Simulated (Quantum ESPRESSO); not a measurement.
# How the atoms of C vibrate

C in the trigonal space group R3̄m. The arrows show how the atoms move in two of the vibrations at the zone centre; half a period later all arrows turn round. Modes computed with LDA in Quantum ESPRESSO (a plane-wave cutoff of 1225 eV and 12 × 12 × 12 k-points), at the computed lattice constants.

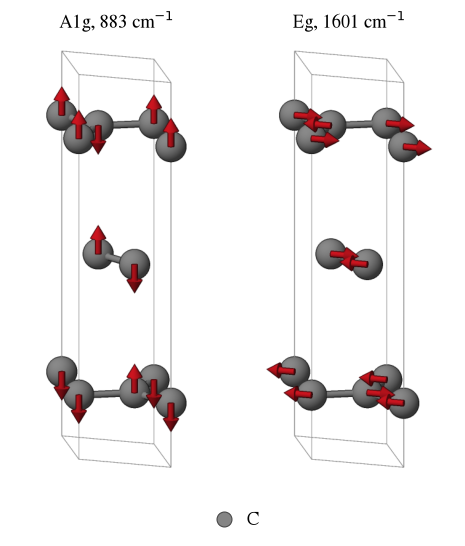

The A1g mode at 883 cm⁻¹. The Eg mode at 1601 cm⁻¹ is twofold, so the motion can also point elsewhere.

The structure is taken as given: this run doesn't tell whether it is the form that the compound takes at room conditions.

Measured cost of this study's runs, whether or not they are used above (LDA, C, 2 atoms, k-mesh 12×12×12, cutoff 90 Ry), on shared hosts:

| program | run | hardware | wall time |
| --- | --- | --- | --- |
| Quantum ESPRESSO's pw.x | SCF | 8 MPI ranks of Arm Neoverse V2 | 8.4 s |
| Quantum ESPRESSO's ph.x | phonons by linear response | 8 MPI ranks of Arm Neoverse V2 | 1.9 min |
| Quantum ESPRESSO's dynmat.x | zone-centre modes, IR and Raman | 1 thread of Arm Neoverse V2 | 0.47 s |

Each time is that of one step. Some steps read the files of earlier runs, which need not all be listed here.

[This study's Quantum ESPRESSO runs used version 7.5.]
